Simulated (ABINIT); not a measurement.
Two runs on BaTe (Fm-3m).

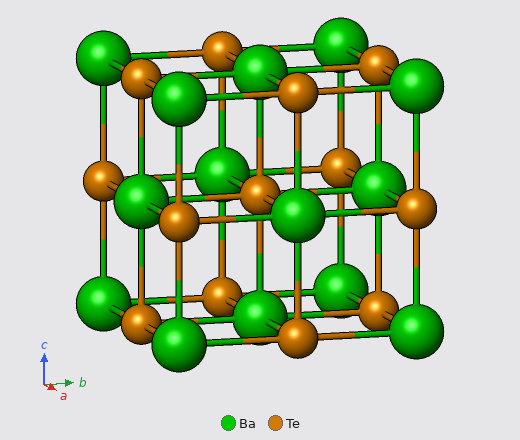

The structure (barium green, tellurium orange). Some periodic images of atoms are drawn too.

The database entry behind the starting cell differs from later determinations by our own check (about 0.2 % short), so it need not match the best structure at ambient conditions.

The structure is cubic, space group Fm-3m (No. 225). The conventional cell has a = 6.986 Å, b = 6.986 Å, c = 6.986 Å, α = 90.00°, β = 90.00°, γ = 90.00°. Ba has 6 Te at 3.49 Å nearest. Nearest to Te lie 6 Ba at 3.49 Å. Farther neighbours and most contacts between anions are not listed.

```cif
data_structure
_symmetry_space_group_name_H-M 'P 1'
_symmetry_Int_Tables_number 1
_cell_length_a 4.9398
_cell_length_b 4.9398
_cell_length_c 4.9398
_cell_angle_alpha 60.000
_cell_angle_beta 60.000
_cell_angle_gamma 60.000
_cell_volume 85.24
loop_
_atom_site_label
_atom_site_type_symbol
_atom_site_fract_x
_atom_site_fract_y
_atom_site_fract_z
_atom_site_occupancy
Ba1 Ba 0.00000 0.00000 0.00000 1
Te2 Te 0.50000 0.50000 0.50000 1
```

The cell and positions come from the Crystallography Open Database and are kept as given unless a step says otherwise. Spin-orbit coupling is left out unless a run names it.

The first (ABINIT, G0W0 on PBE, norm-conserving files, 2×2×2 mesh, 48 bands, screening to 87.1 eV, Godby-Needs plasmon pole) moved the gap on the mesh from 1.54 eV to 2.60 eV.

Q: What gap does the second give (ABINIT, QSGW on PBE, norm-conserving files, 2×2×2 mesh, 48 bands, screening to 87.1 eV, Godby-Needs plasmon pole, carried to self-consistency)?

2.98 eV, that is +0.38 eV from the first. Updating levels and orbitals weakens the screening, and without vertex terms the gap overshoots.

The 2×2×2 mesh is coarse for this cell, which bears on the long-range parts of exchange and screening.

The norm-conserving file of at least one element keeps a d shell over frozen s and p shells of the same row. Exchange with those shells is missing from the self-energy, an error of 0.3 to 0.9 eV in cases checked, whose sign depends on which edge lies on those atoms.

Wall times in the study that this comes from, which may hold more runs than are used here (ABINIT, PBE, BaTe, 2 atoms, cutoff 34 Ha), all on 4 MPI ranks of Arm Neoverse N1, shared host:

| run | k-mesh | bands | screening cutoff | frequencies | runs | wall time |
| --- | --- | --- | --- | --- | --- | --- |
| SCF | 6×6×6 | – | – | – | 1 | 29 s |
| states at fixed density | 2×2×2 | 52 | – | – | 1 | 15 s |
| screening | 2×2×2 | 48 | 3.2 Ha | plasmon pole | 1 | 6.1 s |
| G0W0 self-energy | 2×2×2 | 48 | 3.2 Ha | plasmon pole | 1 | 6.2 s |
| QSGW self-energy, one cycle | 2×2×2 | 48 | 3.2 Ha | plasmon pole | 4 | 13 s each |
| screening, one cycle | 2×2×2 | 48 | 3.2 Ha | plasmon pole | 6 | 4.8 to 5.4 s each |

Each time is that of one step. Some steps read the files of earlier runs, which need not all be listed here.

[Paths, hosts, dates, memory and timing lines, banners, echoed tables and standing remarks are left out of the program output.]

[Logs are printed without paths, hosts, clocks, repeated set-up lines and the standing remarks that a program may print on its own settings, such as how far it seeks lower states.]

[Runs of the session that timed out or met a known fault of the program may be left out.]

[Hosts, paths, dates, database ids (printed as entryN), source tags and the programs' standing remarks are cut or masked in the printed files.]

[G0W0 gaps are taken among the corrected bands and points alone; a level outside them can change the order at an edge.]

[Where the unnamed code stands beside ABINIT at settings called matched, ABINIT's density can come from a denser mesh and the files from another edition; pairs whose starting gaps differed by over 0.03 eV were left out, so agreement reads better than it is.]
